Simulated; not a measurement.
# ZrO₂: thermopower of holes and electrons

ZrO₂ (space group I4₁/amd, No. 141), with a = 3.998 Å and c = 10.654 Å. Bands from the unnamed code (PBEsol, 12 × 12 × 12 k-points) were interpolated to a fine mesh. The curves assume rigid bands and one relaxation time τ for all carriers. The cell was relaxed with the same functional.

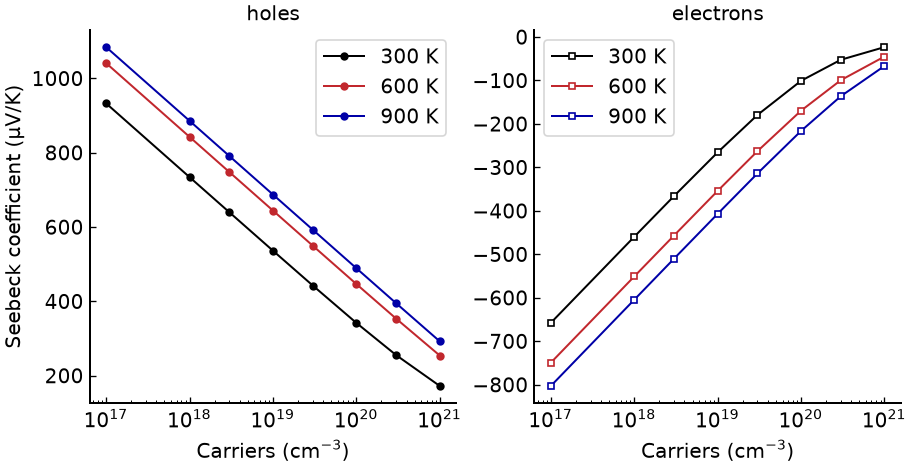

At 300 K and 10²⁰ carriers per cm³, S is 342 µV/K for holes and −101 µV/K for electrons. The density-of-states masses at 300 K, all valleys counted, are 4.9 m_e for holes and 0.78 m_e for electrons; the heavier side has the larger |S|. Between 10¹⁸ and 10¹⁹ cm⁻³ |S| of holes falls by 198 µV/K, close to (k_B/e) ln 10 = 198 µV/K, the step per tenfold doping when carriers are few enough for Boltzmann statistics. At every doping shown |S| is larger at 900 K than at 300 K. The bands have no spin–orbit coupling, which in a crystal with Zr shifts and splits the band edges somewhat. ZrO₂ normally takes another structure (P2₁/c).

Values given without a source come from calculations.

Wall times in the study that this comes from, which may hold more runs than are used here (unnamed code, PBEsol, ZrO2, 6 atoms, cutoff 600 eV), all on 4 threads of Intel Xeon Platinum 8259CL at 2.50GHz (Skylake/Cascade Lake), shared host:

| run | k-mesh | dense mesh | runs | wall time |
| --- | --- | --- | --- | --- |
| SCF | 6×6×6 | – | 1 | 7.8 s |
| cell relaxation | 8×8×8 | – | 2 | 21 to 23 s each |
| SCF, dense-mesh levels and bands, from a saved state | 8×8×8 | 12×12×12 | 1 | 14 s |
| SCF and states at listed k-points, from a saved state | 8×8×8 | – | 2 | 4.3 to 13 s each |

Each time is that of one step. Some steps read the files of earlier runs, which need not all be listed here.
